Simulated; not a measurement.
**C3H10N2O2W: a spread of methods and bases**

Aim: run C3H10N2O2W under a spread of inputs, and see what each costs and gives.

Method: the settings change from run to run; program: unnamed code, Gaussian basis.

## 1. The relaxed structure

An earlier PBE0-D4 in a triple-zeta def2 set relaxation fixed the geometry. W takes a core potential in def2 sets; no spin-orbit term is included.

SMILES `C[N]=[W]([OH])(=[N]C)[O]C`, 18 atoms, charge 0, spin multiplicity 1.

Atoms are counted from 1 here; the program's logs count them from 0.

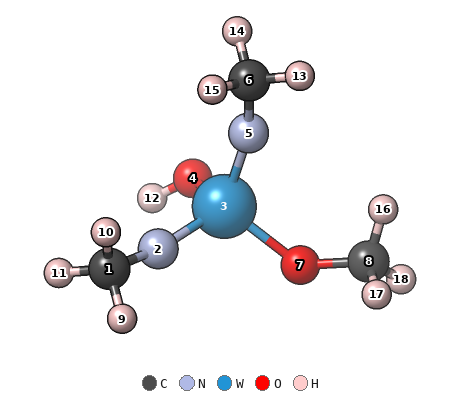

The geometry (carbon dark grey, nitrogen light blue, tungsten blue, oxygen red, hydrogen pink); atoms are numbered from 1 in the order of the file.

## 2. HSE06/def2-TZVPP

Set apart from the defaults: unrestricted orbitals, D3(BJ) dispersion.

in.yaml

```yaml
crystal:
  periodic: [false, false, false]
  atoms:
    - {symbol: C, position_ang: [-1.840157, 1.803161, -1.369443]}
    - {symbol: N, position_ang: [-1.321596, 0.541981, -0.986088]}
    - {symbol: W, position_ang: [-0.263181, -0.732684, -0.414683]}
    - {symbol: O, position_ang: [-0.213183, -2.131854, -1.723627]}
    - {symbol: N, position_ang: [1.373219, -0.140028, -0.209486]}
    - {symbol: C, position_ang: [2.498776, 0.720870, -0.238748]}
    - {symbol: O, position_ang: [-0.888186, -1.330946, 1.266496]}
    - {symbol: C, position_ang: [-0.338692, -1.443282, 2.549994]}
    - {symbol: H, position_ang: [-2.612889, 2.137780, -0.667984]}
    - {symbol: H, position_ang: [-1.059467, 2.571515, -1.407096]}
    - {symbol: H, position_ang: [-2.299527, 1.743972, -2.362555]}
    - {symbol: H, position_ang: [-0.883780, -2.168042, -2.407791]}
    - {symbol: H, position_ang: [2.964360, 0.778450, 0.751327]}
    - {symbol: H, position_ang: [3.254736, 0.345113, -0.937230]}
    - {symbol: H, position_ang: [2.228381, 1.738262, -0.543546]}
    - {symbol: H, position_ang: [0.751014, -1.338017, 2.532195]}
    - {symbol: H, position_ang: [-0.758119, -0.672293, 3.204508]}
    - {symbol: H, position_ang: [-0.591718, -2.423958, 2.963749]}
basis:
  gaussian: {orbitals: def2-TZVPP}
magnetization: {spin_polarized: true, initial_magnetization: 0}
hamiltonian: {xc: {name: HSE06}, dispersion: d3bj}
```

Run with:

```
$ dft run in.yaml --threads 4 --pin off --events-out ev --progress --plain --max-ram 66560MiB --backend cuda --devices 0, --max-vram 37GiB
```

Log:

```text
Functional definition: HSE06
  name "HSE06"
  cite "Heyd, Scuseria & Ernzerhof, J. Chem. Phys. 118, 8207 (2003) doi:10.1063/1.1564060"
  cite "Krukau, Vydrov, Izmaylov & Scuseria, J. Chem. Phys. 125, 224106 (2006) doi:10.1063/1.2404663"
  cite "Heyd & Scuseria, J. Chem. Phys. 120, 7274 (2004) doi:10.1063/1.1668634"
  cite "Ernzerhof & Perdew, J. Chem. Phys. 109, 3313 (1998) doi:10.1063/1.476928"
  cite "Perdew, Burke & Ernzerhof, Phys. Rev. Lett. 77, 3865 (1996) doi:10.1103/PhysRevLett.77.3865"
  parent pbe
  parameter a = 0.25
  parameter omega = 0.11/bohr
  # The whole range is PBE's own exchange, as in plane waves. The composition of these papers is wPBEh.
  exchange = pbe_x - a*pbe_x_sr(omega) + a*exact_x_sr(omega)
  correlation = pbe_c
2142 factors; their error is unknown
166 factors; integrals over basis functions are off by at most 3.3e-7 eV
mean field evaluation 1: about -12140.4233 eV, gradient 8.7e1 eV
mean field evaluation 2: about -11975.7580 eV, gradient 2.1e2 eV
mean field evaluation 4: about -12166.5630 eV, gradient 2.6e1 eV
mean field evaluation 8: about -12169.1843 eV, gradient 3.7e-1 eV
mean field evaluation 16: about -12169.1980 eV, gradient 1.1e-3 eV
mean field -12169.19794816 eV, -447.2097760161 hartree, gradient 2.5e-5 eV, S^2 0.000000; 0 other end points of the search recorded, 0 dependent functions left out
reference -12169.19800939 eV, -447.2097782665 hartree; 36, 36 occupied and 377, 377 virtual orbitals, 2142 factors
Total energy: -12169.52271742 eV, -447.2217110664 hartree
```

Wall time 14 s (1 × H100 (card shared with other runs) with 4 threads of AMD EPYC 7R13, shared host); peak host memory 1.1 GiB.

⟨S²⟩ 0.000.

## 3. HF/def2-TZVPP

in.yaml, as its differences from that of step 2:

```diff
@@ -23,3 +23,3 @@
   gaussian: {orbitals: def2-TZVPP}
-magnetization: {spin_polarized: true, initial_magnetization: 0}
-hamiltonian: {xc: {name: HSE06}, dispersion: d3bj}
+hamiltonian: {xc: {name: HF}}
+output: {forces: true}
```

Same command.

Log:

```text
Functional definition: HF
  name "HF"
  cite "Fock, Z. Phys. 61, 126 (1930) doi:10.1007/BF01340294"
  parent pbe
  exchange = exact_x
  correlation = 0
2539 factors; their error is unknown
mean field evaluation 1: about -12089.2551 eV, gradient 7.6e1 eV
mean field evaluation 2: about -12086.5722 eV, gradient 8.8e1 eV
mean field evaluation 4: about -12100.2360 eV, gradient 4.7e0 eV
mean field evaluation 8: about -12100.2847 eV, gradient 1.2e-1 eV
mean field evaluation 16: about -12100.4481 eV, gradient 1.7e-4 eV
mean field -12100.44806119 eV, -444.6832642705 hartree, gradient 2.6e-5 eV, S^2 0.000000; 0 other end points of the search recorded, 0 dependent functions left out
the calculation of the forces begins
reference -12100.44806119 eV, -444.6832642705 hartree; 36, 36 occupied and 377, 377 virtual orbitals, 2539 factors
Total energy: -12100.44806119 eV, -444.6832642705 hartree
Atom 0 at    -1.840157     1.803161    -1.369443 Å, force    -0.283193     0.591386    -0.197004 eV/Å
Atom 1 at    -1.321596     0.541981    -0.986088 Å, force     0.863151    -1.291606     0.497004 eV/Å
Atom 2 at    -0.263181    -0.732684    -0.414683 Å, force     0.523706     1.546959    -0.259370 eV/Å
Atom 3 at    -0.213183    -2.131854    -1.723627 Å, force    -0.936027     0.165998    -0.528360 eV/Å
Atom 4 at     1.373219    -0.140028    -0.209486 Å, force    -1.508653    -0.673566    -0.139865 eV/Å
Atom 5 at     2.498776     0.720870    -0.238748 Å, force     0.562286     0.369613    -0.002238 eV/Å
Atom 6 at    -0.888186    -1.330946     1.266496 Å, force     0.328551     0.009558    -0.097190 eV/Å
Atom 7 at    -0.338692    -1.443282     2.549994 Å, force    -0.006699    -0.095704     0.268525 eV/Å
Atom 8 at    -2.612889     2.137780    -0.667984 Å, force     0.272092    -0.123238    -0.233264 eV/Å
Atom 9 at    -1.059467     2.571515    -1.407096 Å, force    -0.254771    -0.272903     0.020863 eV/Å
Atom 10 at    -2.299527     1.743972    -2.362555 Å, force     0.157984     0.012201     0.333474 eV/Å
Atom 11 at    -0.883780    -2.168042    -2.407791 Å, force     0.815520    -0.039295     0.762637 eV/Å
Atom 12 at     2.964360     0.778450     0.751327 Å, force    -0.162581    -0.021408    -0.327584 eV/Å
Atom 13 at     3.254736     0.345113    -0.937230 Å, force    -0.267457     0.126697     0.234161 eV/Å
Atom 14 at     2.228381     1.738262    -0.543546 Å, force     0.076862    -0.352725     0.099347 eV/Å
Atom 15 at     0.751014    -1.338017     2.532195 Å, force    -0.420093    -0.037281    -0.015595 eV/Å
Atom 16 at    -0.758119    -0.672293     3.204508 Å, force     0.147085    -0.271874    -0.263185 eV/Å
Atom 17 at    -0.591718    -2.423958     2.963749 Å, force     0.092236     0.357187    -0.152357 eV/Å
Dipole moment:    -0.026700     0.253973     0.064446 e Å
```

Wall time 16 s (1 × H100 (card shared with other runs) with 4 threads of AMD EPYC 7R13, shared host); peak host memory 0.97 GiB.

Largest force 1.658 eV/Å, dipole 1.27 D.

## 4. r2SCANh/def2-mTZVP

Set apart from the defaults: D4 dispersion.

in.yaml, as its differences from that of step 3:

```diff
@@ -22,4 +22,3 @@
 basis:
-  gaussian: {orbitals: def2-TZVPP}
-hamiltonian: {xc: {name: HF}}
-output: {forces: true}
+  gaussian: {orbitals: def2-mTZVP}
+hamiltonian: {xc: {name: r2SCANh}, dispersion: d4}
```

Run with:

```
$ dft run in.yaml --threads 4 --pin off --events-out ev --progress --plain --max-ram 66560MiB --backend cpu
```

Log:

```text
Functional definition: r2SCANh
  name "r2SCANh"
  cite "Bursch, Neugebauer, Ehlert & Grimme, J. Chem. Phys. 156, 134105 (2022) doi:10.1063/5.0086040"
  cite "Furness, Kaplan, Ning, Perdew & Sun, J. Phys. Chem. Lett. 11, 8208 (2020) doi:10.1021/acs.jpclett.0c02405"
  cite "Furness, Kaplan, Ning, Perdew & Sun, J. Phys. Chem. Lett. 11, 9248 (2020) doi:10.1021/acs.jpclett.0c03077"
  parent r2scan
  parameter a = 0.1
  parameter k0 = 0.174
  parameter k1 = 0.065
  parameter a1 = 4.9479
  exchange = (1 - a)*r2scan_x(k0 = k0, k1 = k1, a1 = a1) + a*exact_x
  correlation = r2scan_c
1914 factors; their error is unknown
mean field evaluation 1: about -12144.2241 eV, gradient 1.3e2 eV
mean field evaluation 2: about -11973.4035 eV, gradient 3.0e2 eV
mean field evaluation 4: about -12170.9629 eV, gradient 4.0e1 eV
mean field evaluation 8: about -12174.0595 eV, gradient 8.8e-1 eV
mean field evaluation 16: about -12173.9964 eV, gradient 5.0e-3 eV
mean field -12173.99636094 eV, -447.3861144334 hartree, gradient 2.9e-5 eV, S^2 0.000000; 0 other end points of the search recorded, 0 dependent functions left out
reference -12173.99637716 eV, -447.3861150294 hartree; 36, 36 occupied and 173, 173 virtual orbitals, 1914 factors
Total energy: -12174.12363454 eV, -447.3907916521 hartree
```

It took 6 s on 4 threads of AMD EPYC 7R13, shared host.

## 5. revPBE/ANO-RCC-VTZP

Set apart from the defaults: relativity set to none.

in.yaml, as its differences from that of step 4:

```diff
@@ -22,3 +22,4 @@
 basis:
-  gaussian: {orbitals: def2-mTZVP}
-hamiltonian: {xc: {name: r2SCANh}, dispersion: d4}
+  gaussian: {orbitals: ANO-RCC-VTZP}
+hamiltonian: {xc: {name: revPBE}, pseudopotentials: {relativity: none}}
+output: {forces: true}
```

Run with:

```
$ dft run in.yaml --threads 4 --pin off --events-out ev --progress --plain --max-ram 66560MiB --backend cuda --devices 0, --max-vram 37GiB
```

Log:

```text
Functional definition: revPBE
  name "revPBE"
  cite "Zhang & Yang, Phys. Rev. Lett. 80, 890 (1998) doi:10.1103/PhysRevLett.80.890"
  cite "Perdew, Burke & Ernzerhof, Phys. Rev. Lett. 77, 3865 (1996) doi:10.1103/PhysRevLett.77.3865"
  parameter kappa = 1.245
  parameter beta = 0.06672455060314922
  exchange = pbe_x(kappa = kappa, mu = beta*pi^2/3)
  correlation = pbe_c(beta = beta)
3103 factors; their error is unknown
mean field evaluation 1: about -377715.7263 eV, gradient 1.4e2 eV
mean field evaluation 2: about -376799.5499 eV, gradient 5.0e2 eV
mean field evaluation 4: about -377687.9487 eV, gradient 1.9e2 eV
mean field evaluation 8: about -377752.1669 eV, gradient 3.9e1 eV
mean field evaluation 16: about -377754.8830 eV, gradient 1.2e1 eV
mean field evaluation 32: about -377753.0762 eV, gradient 8.8e0 eV
mean field -377755.17665147 eV, -13882.2466902862 hartree, gradient 1.6e-5 eV, S^2 0.000000; 4 other end points of the search recorded, 0 dependent functions left out
the calculation of the forces begins
reference -377755.17680081 eV, -13882.2466957744 hartree; 66, 66 occupied and 388, 388 virtual orbitals, 3103 factors
WARN: the results are in doubt because the basis set is contracted for relativity, which is off
Total energy: -377755.17680081 eV, -13882.2466957744 hartree
Atom 0 at    -1.840157     1.803161    -1.369443 Å, force     2.288619    -1.408374     0.868862 eV/Å
Atom 1 at    -1.321596     0.541981    -0.986088 Å, force    17.848859   -31.856650    14.169972 eV/Å
Atom 2 at    -0.263181    -0.732684    -0.414683 Å, force     7.654126    34.897149    -3.124186 eV/Å
Atom 3 at    -0.213183    -2.131854    -1.723627 Å, force    -3.092777     8.793794     9.561705 eV/Å
Atom 4 at     1.373219    -0.140028    -0.209486 Å, force   -29.431046   -16.205477    -4.708288 eV/Å
Atom 5 at     2.498776     0.720870    -0.238748 Å, force    -3.246668     0.189065    -0.477538 eV/Å
Atom 6 at    -0.888186    -1.330946     1.266496 Å, force    22.313610     8.077612     2.694200 eV/Å
Atom 7 at    -0.338692    -1.443282     2.549994 Å, force   -18.471724    -1.200574   -25.020405 eV/Å
Atom 8 at    -2.612889     2.137780    -0.667984 Å, force    -0.410896    -1.513599     0.451242 eV/Å
Atom 9 at    -1.059467     2.571515    -1.407096 Å, force     0.064968     0.535624    -0.086381 eV/Å
Atom 10 at    -2.299527     1.743972    -2.362555 Å, force     0.021969     0.021173     0.118605 eV/Å
Atom 11 at    -0.883780    -2.168042    -2.407791 Å, force     2.501241     0.837530     5.025158 eV/Å
Atom 12 at     2.964360     0.778450     0.751327 Å, force     0.199418     0.076814    -0.229934 eV/Å
Atom 13 at     3.254736     0.345113    -0.937230 Å, force    -0.397650    -1.417936     0.036772 eV/Å
Atom 14 at     2.228381     1.738262    -0.543546 Å, force    -0.059606     0.459674     0.097415 eV/Å
Atom 15 at     0.751014    -1.338017     2.532195 Å, force     0.077854    -0.775929     0.412188 eV/Å
Atom 16 at    -0.758119    -0.672293     3.204508 Å, force     0.783090     0.121786     0.050811 eV/Å
Atom 17 at    -0.591718    -2.423958     2.963749 Å, force     1.356611     0.368317     0.159801 eV/Å
Dipole moment:     0.122149     0.628025    -0.040311 e Å
In doubt: the basis set is contracted for relativity, which is off
```

Run time: 23 s. Hardware: 1 × H100 (card shared with other runs) with 4 threads of AMD EPYC 7R13, shared host; peak host memory 1.4 GiB.

Largest force 39.169 eV/Å, dipole 3.08 D. The log holds a warning on this run.

## 6. rPW86-PBE/def2-TZVP

Set apart from the defaults: charge +1, multiplicity 2, atoms shaken by 0.15 Å, a grid of angular degree 23.

in.yaml

```yaml
crystal:
  periodic: [false, false, false]
  atoms:
    - {symbol: C, position_ang: [-1.899891, 1.512024, -1.377574]}
    - {symbol: N, position_ang: [-1.480968, 0.821643, -1.002392]}
    - {symbol: W, position_ang: [-0.179151, -0.645700, -0.375588]}
    - {symbol: O, position_ang: [-0.286152, -1.821105, -1.953955]}
    - {symbol: N, position_ang: [1.484488, -0.242605, -0.047713]}
    - {symbol: C, position_ang: [2.646476, 0.775786, -0.380096]}
    - {symbol: O, position_ang: [-0.864227, -1.503980, 1.419701]}
    - {symbol: C, position_ang: [-0.125133, -1.293650, 2.423465]}
    - {symbol: H, position_ang: [-2.680676, 2.147551, -0.520031]}
    - {symbol: H, position_ang: [-1.078448, 2.644360, -1.380696]}
    - {symbol: H, position_ang: [-2.534558, 1.811041, -2.508788]}
    - {symbol: H, position_ang: [-0.946434, -2.530712, -2.395949]}
    - {symbol: H, position_ang: [3.012814, 0.991166, 0.857406]}
    - {symbol: H, position_ang: [3.335453, 0.493749, -0.889525]}
    - {symbol: H, position_ang: [2.227794, 1.960585, -0.612878]}
    - {symbol: H, position_ang: [0.575689, -1.230204, 2.389890]}
    - {symbol: H, position_ang: [-0.974921, -0.548369, 3.061834]}
    - {symbol: H, position_ang: [-0.637593, -2.253146, 3.099557]}
basis:
  gaussian: {orbitals: def2-TZVP, final_grid: {core_spheres: 8, valence_spheres: 7, degree: 23}}
total_charge: 1
magnetization: {spin_polarized: true, initial_magnetization: 1}
hamiltonian: {xc: {name: rPW86-PBE}}
```

Same command.

Log:

```text
Functional definition: rPW86-PBE
  name "rPW86-PBE"
  cite "Murray, Lee & Langreth, J. Chem. Theory Comput. 5, 2754 (2009) doi:10.1021/ct900365q"
  cite "Perdew, Burke & Ernzerhof, Phys. Rev. Lett. 77, 3865 (1996) doi:10.1103/PhysRevLett.77.3865"
  parent pbe
  exchange = rpw86_x
  correlation = pbe_c
1916 factors; their error is unknown
mean field evaluation 1: about -12091.2660 eV, gradient 1.5e2 eV
mean field evaluation 2: about -11581.0201 eV, gradient 3.3e2 eV
mean field evaluation 4: about -11987.5296 eV, gradient 1.9e2 eV
mean field evaluation 8: about -12132.6495 eV, gradient 8.4e1 eV
mean field evaluation 16: about -12173.6170 eV, gradient 3.2e-4 eV
mean field evaluation 32: about -12166.7122 eV, gradient 2.4e1 eV
mean field evaluation 64: about -12172.9077 eV, gradient 4.0e0 eV
mean field -12173.61699809 eV, -447.3721731059 hartree, gradient 2.3e-5 eV, S^2 0.803188; 10 other end points of the search recorded, 0 dependent functions left out
reference -12173.61712774 eV, -447.3721778703 hartree; 36, 35 occupied and 281, 282 virtual orbitals, 1916 factors
Total energy: -12173.61712774 eV, -447.3721778703 hartree
```

Wall time 20 s (1 × H100 (card shared with other runs) with 4 threads of AMD EPYC 7R13, shared host); peak host memory 0.96 GiB.

⟨S²⟩ 0.803.

## 7. BHLYP/def2-TZVPP

Options: D3(BJ) dispersion.

in.yaml

```yaml
crystal:
  periodic: [false, false, false]
  atoms:
    - {symbol: C, position_ang: [-1.840157, 1.803161, -1.369443]}
    - {symbol: N, position_ang: [-1.321596, 0.541981, -0.986088]}
    - {symbol: W, position_ang: [-0.263181, -0.732684, -0.414683]}
    - {symbol: O, position_ang: [-0.213183, -2.131854, -1.723627]}
    - {symbol: N, position_ang: [1.373219, -0.140028, -0.209486]}
    - {symbol: C, position_ang: [2.498776, 0.720870, -0.238748]}
    - {symbol: O, position_ang: [-0.888186, -1.330946, 1.266496]}
    - {symbol: C, position_ang: [-0.338692, -1.443282, 2.549994]}
    - {symbol: H, position_ang: [-2.612889, 2.137780, -0.667984]}
    - {symbol: H, position_ang: [-1.059467, 2.571515, -1.407096]}
    - {symbol: H, position_ang: [-2.299527, 1.743972, -2.362555]}
    - {symbol: H, position_ang: [-0.883780, -2.168042, -2.407791]}
    - {symbol: H, position_ang: [2.964360, 0.778450, 0.751327]}
    - {symbol: H, position_ang: [3.254736, 0.345113, -0.937230]}
    - {symbol: H, position_ang: [2.228381, 1.738262, -0.543546]}
    - {symbol: H, position_ang: [0.751014, -1.338017, 2.532195]}
    - {symbol: H, position_ang: [-0.758119, -0.672293, 3.204508]}
    - {symbol: H, position_ang: [-0.591718, -2.423958, 2.963749]}
basis:
  gaussian: {orbitals: def2-TZVPP}
hamiltonian: {xc: {name: BHLYP}, dispersion: d3bj}
output: {forces: true}
```

Same command.

Log:

```text
Functional definition: BHLYP
  name "BHLYP"
  cite "Becke, J. Chem. Phys. 98, 1372 (1993) doi:10.1063/1.464304"
  cite "Becke, Phys. Rev. A 38, 3098 (1988) doi:10.1103/PhysRevA.38.3098"
  cite "Lee, Yang & Parr, Phys. Rev. B 37, 785 (1988) doi:10.1103/PhysRevB.37.785"
  parameter a = 0.5
  exchange = (1 - a)*b88_x + a*exact_x
  correlation = lyp_c
2419 factors; their error is unknown
mean field evaluation 1: about -12150.9278 eV, gradient 1.1e2 eV
mean field evaluation 2: about -12083.4010 eV, gradient 2.2e2 eV
mean field evaluation 4: about -12171.3250 eV, gradient 1.4e1 eV
mean field evaluation 8: about -12171.6944 eV, gradient 2.3e-1 eV
mean field evaluation 16: about -12171.7570 eV, gradient 6.9e-3 eV
mean field -12171.75695508 eV, -447.3038177859 hartree, gradient 7.3e-6 eV, S^2 0.000000; 0 other end points of the search recorded, 0 dependent functions left out
the calculation of the forces begins
reference -12171.75721905 eV, -447.3038274868 hartree; 36, 36 occupied and 377, 377 virtual orbitals, 2419 factors
Total energy: -12172.38788897 eV, -447.3270041788 hartree
Atom 0 at    -1.840157     1.803161    -1.369443 Å, force    -0.134439     0.295928    -0.096860 eV/Å
Atom 1 at    -1.321596     0.541981    -0.986088 Å, force     0.334686    -0.441402     0.182577 eV/Å
Atom 2 at    -0.263181    -0.732684    -0.414683 Å, force     0.192535     0.616774    -0.075429 eV/Å
Atom 3 at    -0.213183    -2.131854    -1.723627 Å, force    -0.462284     0.119767    -0.263384 eV/Å
Atom 4 at     1.373219    -0.140028    -0.209486 Å, force    -0.547117    -0.212140    -0.051127 eV/Å
Atom 5 at     2.498776     0.720870    -0.238748 Å, force     0.276040     0.188821    -0.000369 eV/Å
Atom 6 at    -0.888186    -1.330946     1.266496 Å, force     0.199222     0.036118    -0.037693 eV/Å
Atom 7 at    -0.338692    -1.443282     2.549994 Å, force     0.037236    -0.055149     0.234703 eV/Å
Atom 8 at    -2.612889     2.137780    -0.667984 Å, force     0.243187    -0.111597    -0.209205 eV/Å
Atom 9 at    -1.059467     2.571515    -1.407096 Å, force    -0.227650    -0.245335     0.017958 eV/Å
Atom 10 at    -2.299527     1.743972    -2.362555 Å, force     0.144060     0.008726     0.302468 eV/Å
Atom 11 at    -0.883780    -2.168042    -2.407791 Å, force     0.413613    -0.021125     0.387701 eV/Å
Atom 12 at     2.964360     0.778450     0.751327 Å, force    -0.150744    -0.021965    -0.298375 eV/Å
Atom 13 at     3.254736     0.345113    -0.937230 Å, force    -0.241141     0.111292     0.211184 eV/Å
Atom 14 at     2.228381     1.738262    -0.543546 Å, force     0.066494    -0.316398     0.089729 eV/Å
Atom 15 at     0.751014    -1.338017     2.532195 Å, force    -0.356125    -0.027306    -0.025680 eV/Å
Atom 16 at    -0.758119    -0.672293     3.204508 Å, force     0.131159    -0.241109    -0.228462 eV/Å
Atom 17 at    -0.591718    -2.423958     2.963749 Å, force     0.081268     0.316102    -0.139735 eV/Å
Dipole moment:    -0.014380     0.280622     0.057620 e Å
```

It took 15 s on 1 × H100 (card shared with other runs) with 4 threads of AMD EPYC 7R13, shared host; peak host memory 1 GiB.

Largest force 0.651 eV/Å, dipole 1.38 D.

[end of part 1 of 2]
